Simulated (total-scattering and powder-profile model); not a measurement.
# CrCuO₂ on a powder diffractometer, simulated

CrCuO₂ (space group P6₃/mmc, No. 194), a = 2.974 Å and c = 11.400 Å. The scan is simulated, not measured: kinematic lines for neutrons of 1.5402 Å (nuclear scattering alone), an instrument's peak width, crystallites of 40 nm, a background and counting noise; each point is the mean of three steps.

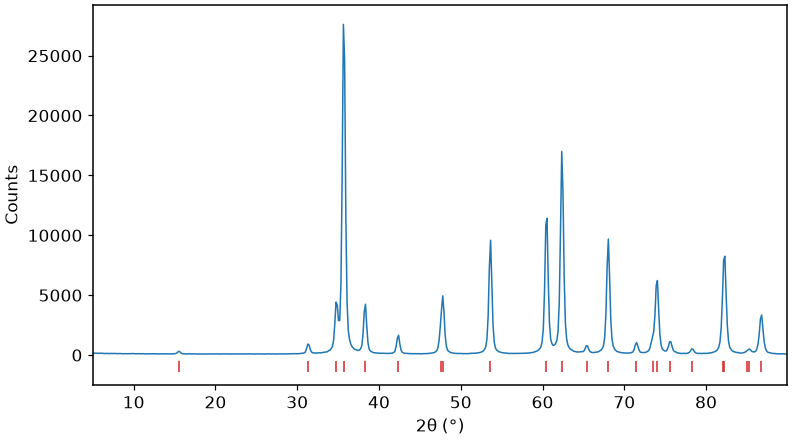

The ticks mark the lines that reach 0.4 % of the strongest. Of the 16 that reach 3 % of the strongest, 14 form maxima of their own and two merge with neighbours. The highest peak, at 35.70°, is (101) with d = 2.512 Å.
